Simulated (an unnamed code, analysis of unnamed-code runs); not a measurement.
# A hop of Li in Li6Br3N (P2_1/c), charge 0, part 2 of 4

Aim: the barrier of one jump in Li6Br3N (P2_1/c) at charge 0: V_Li hop (2.7 Å). The model is a cell of 40 host atoms with 1 Li taken out; Li is the atom that moves.

unnamed code; plane-wave PAW DFT, PBEsol; nudged elastic band between two relaxed defect structures.

So far: The starting structure; Relaxation of the start point, charge 0.

## (2) Relaxation of the start point, charge 0 (continued)

Level of this step: plane-wave PAW DFT, PBEsol; relaxation of all atoms of a defect supercell (unnamed code).

Relaxation path:

```
step  energy less that of the first step (eV)  largest force component (eV/Å)
   1                                   0.0000                          0.8572
   2                                  -0.2160                          0.3741
   3                                  -0.3175                          0.0925
   4                                  -0.3238                          0.0180
   5                                  -0.3247                          0.0107
```

The atoms that moved most (Å, from the sites as typed, ahead of the random displacement, the mean shift of all atoms taken out):

```
atom      dx      dy      dz  length
Li22   0.172   0.074   0.029   0.190
Li14   0.031   0.120  -0.104   0.162
 Li8  -0.086  -0.077  -0.090   0.146
 Li1   0.036   0.113   0.050   0.129
Li16   0.096  -0.008  -0.077   0.124
Br24  -0.063  -0.085   0.044   0.115
Li10   0.019  -0.025   0.110   0.115
 Li9  -0.076   0.079  -0.029   0.113
```

The relaxed structure:

```xyz
39
Lattice="6.1667 6.2999 -0.0116 -6.1667 6.2999 0.0116 -6.1277 0.0000 8.8814" Properties=species:S:1:pos:R:3 pbc="T T T"
Li   -2.4363    2.8177    6.2652
Li   -2.4971    9.0193    6.2096
Li  -10.7020    5.2683    8.5721
Li   -4.5514    5.2579    8.6237
Li   -1.6138    7.2749    0.3096
Li    4.5890    7.3028    0.2542
Li   -1.4870   10.4699    4.1581
Li   -4.7342    2.0436    4.6212
Li   -4.7239    8.4992    4.6826
Li   -0.9648    4.7667    0.7864
Li   -0.9429   11.0582    0.6262
Li   -6.7378    5.8216    7.1613
Li   -0.5503    5.8536    7.0400
Li   -4.0168    4.7722    5.0128
Li   -4.0631   11.0046    5.0713
Li   -3.5571    3.5810    2.6000
Li   -3.6822    9.8867    2.6710
Li   -5.5709    6.7404    1.7441
Li    0.5908    6.7056    1.8325
Li   -5.1516    1.4950    8.1636
Li   -5.1847    7.7935    8.2616
Li   -1.9058    1.7157    3.8038
Li   -2.1155    7.9014    3.8272
Br   -0.0837    2.9243    2.3464
Br    0.0522    9.3274    2.3206
Br   -6.0422    3.2891    6.5342
Br   -6.1143    9.5557    6.6473
Br   -9.2399    6.5076    6.7293
Br   -3.0841    6.4103    6.7524
Br   -3.0929    6.1199    2.2083
Br    3.1515    6.2156    2.1884
Br   -3.0421    3.1684   -0.0299
Br    3.0812    3.1431    0.0628
Br   -6.1436    6.2901    4.4986
Br    0.0218    6.2852    4.4271
N    -3.1442    3.0995    4.4607
N    -3.0821    9.4583    4.4404
N     0.0067   -0.0141   -0.0410
N    -0.0130    6.2645    0.0561
```

Neighbours of Li16 at the end:

```
atom  distance (Å)
 N36         1.966
Br30         2.611
Br25         2.630
Br32         2.711
Li14         2.730
Li22         2.767
 Li8         2.799
Li10         3.379
```

Numbers from this step:

* free energy: -39062.2063 eV
* total moment: 1 μB
* integral of the absolute spin density: 1.093 μB
* spin contamination: 0.004409
* largest move from the ideal geometry of this structure, a common shift of the far atoms taken out: 0.2007 Å

The relaxation gained 0.325 eV and ended with a largest force component of 0.011 eV/Å.

## (3) Relaxation of the end point, charge 0

The end point is relaxed in the same cell and settings, so that the two energies compare.

Contents of q0_M1.end/input.yaml:

```yaml
crystal:
  lattice:
    - [6.16672471, 6.29991558, -0.01161901]
    - [-6.16672471, 6.29991558, 0.01161901]
    - [-6.12768378, 0.0, 8.88140991]
  atoms:
    - { symbol: Li, position: [0.36196013, 0.06790239, 0.69955842] }
    - { symbol: Li, position: [0.86196013, 0.56790239, 0.69955842] }
    - { symbol: Li, position: [0.03235465, 0.80470051, 0.9704135] }
    - { symbol: Li, position: [0.53235465, 0.30470051, 0.9704135] }
    - { symbol: Li, position: [0.46764535, 0.69529949, 0.0295865] }
    - { symbol: Li, position: [0.96764535, 0.19529949, 0.0295865] }
    - { symbol: Li, position: [0.94529949, 0.71764535, 0.4704135] }
    - { symbol: Li, position: [0.05470051, 0.28235465, 0.5295865] }
    - { symbol: Li, position: [0.55470051, 0.78235465, 0.5295865] }
    - { symbol: Li, position: [0.3381532, 0.42291461, 0.07542085] }
    - { symbol: Li, position: [0.8381532, 0.92291461, 0.07542085] }
    - { symbol: Li, position: [0.31790239, 0.61196013, 0.80044158] }
    - { symbol: Li, position: [0.81790239, 0.11196013, 0.80044158] }
    - { symbol: Li, position: [0.32708539, 0.4118468, 0.57542085] }
    - { symbol: Li, position: [0.82708539, 0.9118468, 0.57542085] }
    - { symbol: Li, position: [0.442074, 0.226864, 0.464505] }
    - { symbol: Li, position: [0.63803987, 0.93209761, 0.30044158] }
    - { symbol: Li, position: [0.18209761, 0.88803987, 0.19955842] }
    - { symbol: Li, position: [0.68209761, 0.38803987, 0.19955842] }
    - { symbol: Li, position: [0.1618468, 0.07708539, 0.92457915] }
    - { symbol: Li, position: [0.6618468, 0.57708539, 0.92457915] }
    - { symbol: Li, position: [0.17291461, 0.0881532, 0.42457915] }
    - { symbol: Li, position: [0.67291461, 0.5881532, 0.42457915] }
    - { symbol: Br, position: [0.36605329, 0.11218162, 0.25895602] }
    - { symbol: Br, position: [0.86605329, 0.61218162, 0.25895602] }
    - { symbol: Br, position: [0.13394671, 0.38781838, 0.74104398] }
    - { symbol: Br, position: [0.63394671, 0.88781838, 0.74104398] }
    - { symbol: Br, position: [0.13781838, 0.88394671, 0.75895602] }
    - { symbol: Br, position: [0.63781838, 0.38394671, 0.75895602] }
    - { symbol: Br, position: [0.36218162, 0.61605329, 0.24104398] }
    - { symbol: Br, position: [0.86218162, 0.11605329, 0.24104398] }
    - { symbol: Br, position: [0.0, 0.5, 0.0] }
    - { symbol: Br, position: [0.5, 0.0, 0.0] }
    - { symbol: Br, position: [0.25, 0.75, 0.5] }
    - { symbol: Br, position: [0.75, 0.25, 0.5] }
    - { symbol: "N", position: [0.25, 0.25, 0.5] }
    - { symbol: "N", position: [0.75, 0.75, 0.5] }
    - { symbol: "N", position: [0.0, 0.0, 0.0] }
    - { symbol: "N", position: [0.5, 0.5, 0.0] }
basis:
  ecutwfc: 420
  xc_grid: 2
hamiltonian:
  xc: pbesol
kpoints:
  mp_grid: { grid: [1, 1, 1], shift: [0.25, 0.25, 0.25] }
magnetization:
  spin_polarized: true
  initial_magnetization: 1
  spin_locking: { lock_magnetization: hard }
scf:
  occupations: { method: fixed }
  max_iter: 60
output:
  forces: true
relax:
  f_tol: 0.015
  max_steps: 70
  random_displacement: { amplitude: 0.03, seed: 750 }
```

On the command line:

```bash
$ dft run input.yaml --threads 4 --pin off --max-ram 7536MiB --backend cpu --events-out ev --progress --plain --runs-dir out
```

Numbers of over 12 decimals in the logs are rounded to 6 here.

Output:

```text
[...]
Crystal: 39 atoms, lattice volume = 689.186 Å³
Basis set: ecut = 420 eV, 13477 PW (Γ), exchange–correlation on 120×120×150 points (8 copies of the dense FFT grid, shifted against one another)
Bands: 126, of which v1, the nominal top of the filled ones, is band 87 counted from 1 (86 counted from 0)
Symmetry: 1 space group operations
k-points: 1
[...]
Starting moments: Σ|m| = 1 μB on 39 of 39 sites
[...]
SCF iter   1: F=—  HF=-39093.812355 eV  |F-HF|=—  |Δ(HF+E_count)|=         —  Δρ=4.10e-2 (↑3.80e-2 ↓4.10e-2)  dr2=1.03e2  dr2_m=1.14e-1  M=1.000 μB ∫|m|=1.018 μB  β_m=0.30  ethr=3.10e-3  ⟨swp⟩=6.0  Hψ=822  notcnv=0  defer=72
[...]
- { symbol: Li, position: [0.178234, 0.087027, 0.420200] }
    - { symbol: Li, position: [0.673675, 0.596140, 0.416224] }
    - { symbol: Br, position: [0.360826, 0.114299, 0.260343] }
    - { symbol: Br, position: [0.869893, 0.601110, 0.270385] }
    - { symbol: Br, position: [0.138419, 0.384913, 0.733443] }
    - { symbol: Br, position: [0.621961, 0.891264, 0.740174] }
    - { symbol: Br, position: [0.148243, 0.890658, 0.760908] }
    - { symbol: Br, position: [0.620509, 0.375591, 0.748821] }
    - { symbol: Br, position: [0.364294, 0.591832, 0.259825] }
    - { symbol: Br, position: [0.867056, 0.120109, 0.242595] }
    - { symbol: Br, position: [-0.010136, 0.505458, -0.022468] }
    - { symbol: Br, position: [0.504246, -0.007761, 0.015602] }
    - { symbol: Br, position: [0.247265, 0.756910, 0.498586] }
    - { symbol: Br, position: [0.755990, 0.237869, 0.505433] }
    - { symbol: N, position: [0.257291, 0.244190, 0.506360] }
    - { symbol: N, position: [0.751619, 0.748705, 0.504493] }
    - { symbol: N, position: [0.002734, -0.006858, 0.004806] }
    - { symbol: N, position: [0.497195, 0.498934, 0.001076] }
[key lines of the parts left out:]
SCF converged after 2 iterations
Magnetization: 1.0000 μB (87.0000 up, 86.0000 down)
Free energy (F): -39062.229288 eV
Fermi energy:    3.133266 (↑ 3.124637, ↓ 3.133266) eV
```

Run time: 45 s. Hardware: 4 threads of Arm Neoverse V2, shared host; peak memory 1.1 GiB; 2.9 min of CPU time.

Step by step:

```
step  energy less that of the first step (eV)  largest force component (eV/Å)
   1                                   0.0000                          0.9330
   2                                  -0.3062                          0.2900
   3                                  -0.3615                          0.1232
   4                                  -0.3968                          0.0478
   5                                  -0.4003                          0.0648
   6                                  -0.4034                          0.0125
   7                                  -0.4034                          0.0125
```

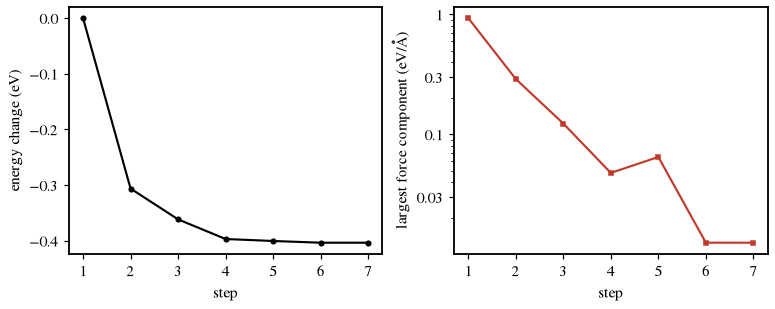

Energy and largest force along the relaxation.

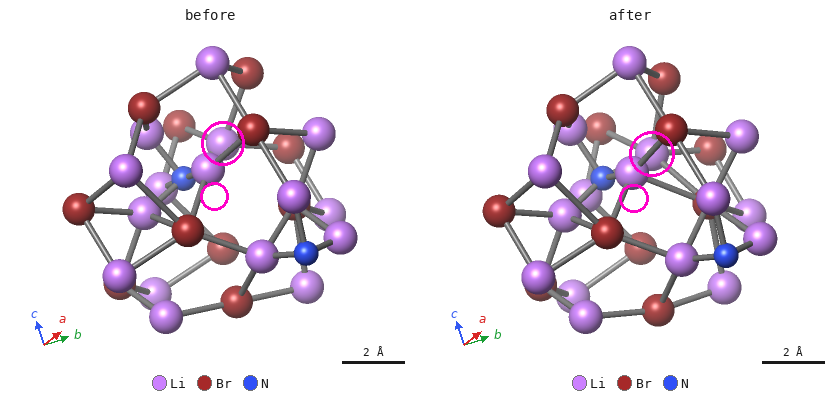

Before and after: the atoms that start within 5 Å of the centre. Li14, which moves most, is ringed if it is among them. A ring with no atom in it marks the middle of the ideal hop.

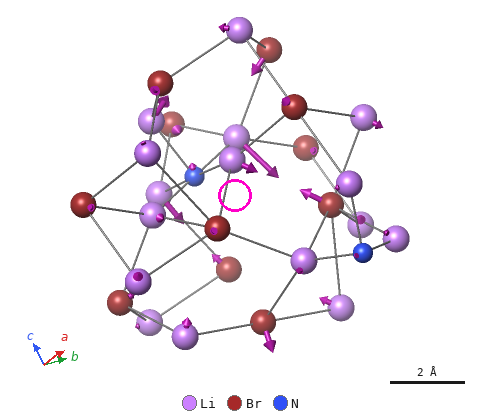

Displacements in the relaxation from the typed sites near the centre, exaggerated, the mean shift taken out; the longest in the cell stands for 0.42 Å. A ring marks the middle of the ideal hop wherever no atom is near it.

The atoms that moved most (Å, from the sites as typed, ahead of the random displacement, the mean shift of all atoms taken out):

```
atom      dx      dy      dz  length
Li14  -0.031   0.150  -0.386   0.415
 Li1  -0.133   0.170   0.130   0.252
 Li8  -0.069   0.064  -0.227   0.246
Br30   0.046  -0.136   0.161   0.216
Br32   0.040  -0.026  -0.205   0.210
Br29   0.006  -0.158  -0.095   0.185
Li16   0.000   0.097  -0.119   0.153
Li17  -0.045   0.114   0.079   0.145
```

Neighbours of Li16 at the end:

```
atom  distance (Å)
 N36         1.954
Br35         2.579
Br24         2.589
Li22         2.697
Li14         2.706
Br30         2.831
 Li1         2.948
Br27         3.147
```

Numbers from this step:

- free energy: -39062.2293 eV
- total moment: 1 μB
- integral of the absolute spin density: 1.084 μB
- spin contamination: 0.003989
- largest move from the ideal geometry of this structure, a common shift of the far atoms taken out: 0.4439 Å

The relaxation gained 0.403 eV and ended with a largest force component of 0.012 eV/Å. The end lies 0.023 eV below the start.

[end of part 2 of 4]

[Logs are printed without paths, hosts, clocks, repeated set-up lines and the standing remarks that a program may print on its own settings, such as how far it seeks lower states.]

[Hosts, paths, dates, database ids (printed as entryN), source tags and the programs' standing remarks are cut or masked in the printed files.]
